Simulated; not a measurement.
# Charge states of V_O(1) in Ba₂ZrO₄

An O vacancy (V_O(1)) in Ba₂ZrO₄ (I4/mmm), in a supercell of 112 atoms, by HSE06, at geometries from PBEsol. The number in brackets tells inequivalent sites apart, in the order of the run's input. Formation energies are given with chemical potentials of the pure elements. For O this is the O-rich limit, where the defect costs the most; other conditions shift all charge states alike. Each straight piece belongs to one charge state, whose charge is the slope; dots mark the transition levels.

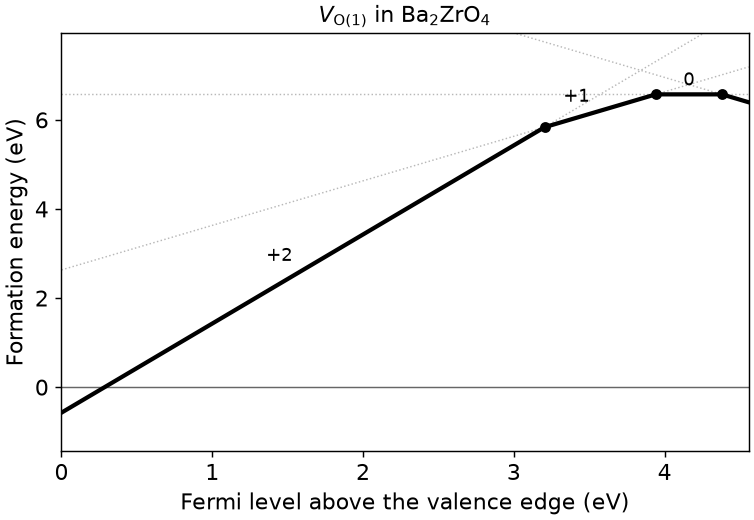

From the valence edge to the conduction edge the lowest charge state goes +2 → +1 → 0 → −1. The transition levels are ε(+2/+1) = 3.20 eV, ε(+1/0) = 3.94 eV and ε(0/−1) = 4.38 eV, counted from the valence edge. ε(0/−1) lies so close to a band edge that a cell of 112 atoms can't tell it from a shallow level. The formation energy is negative below about 0.3 eV; the crystal would take up the defect until the Fermi level leaves that range.

Charge states from +2 to −1 were run. The corrections for finite cell size reach 0.14 eV. The gap is 4.56 eV in HSE06. Whether Ba₂ZrO₄ takes this structure at room conditions isn't tested here.

Unless a measurement is named, the values are calculated.

Measured cost of this study's runs, whether or not they are used above, on shared hosts:

| run | level | formula | atoms | charge | k-mesh | cutoff | hardware | wall time |
| --- | --- | --- | --- | --- | --- | --- | --- | --- |
| SCF and fields at the nuclei, from a saved state | HSE06, spin-polarised | Ba32Zr16O63 | 111 | -1 | 1×1×1 | 420 eV | 1 × NVIDIA GB200 with 32 threads of Arm Neoverse V2 | 51 s |
| SCF, from a saved state | HSE06 | Ba32Zr16O63 | 111 | 0 | 1×1×1 | 420 eV | 1 × NVIDIA GB200 with 32 threads of Arm Neoverse V2 | 12 s |
| SCF and fields at the nuclei, from a saved state | HSE06, spin-polarised | Ba32Zr16O63 | 111 | +1 | 1×1×1 | 420 eV | 1 × NVIDIA GB200 with 32 threads of Arm Neoverse V2 | 30 s |
| SCF, from a saved state | HSE06 | Ba32Zr16O63 | 111 | +2 | 1×1×1 | 420 eV | 1 × NVIDIA GB200 with 32 threads of Arm Neoverse V2 | 13 s |
| SCF and bands | HSE06 | Ba2ZrO4 | 28 | 0 | 2×2×1 | 420 eV | 1 × NVIDIA GB200 with 32 threads of Arm Neoverse V2 | 4.5 min |
| place-levels (post-processing) | HSE06 | Ba32Zr16O63 | 111 | 0 | – | – | 32 threads of Arm Neoverse V2 | 0.3 s |

Each time is that of one step. Some steps read the files of earlier runs, which need not all be listed here.
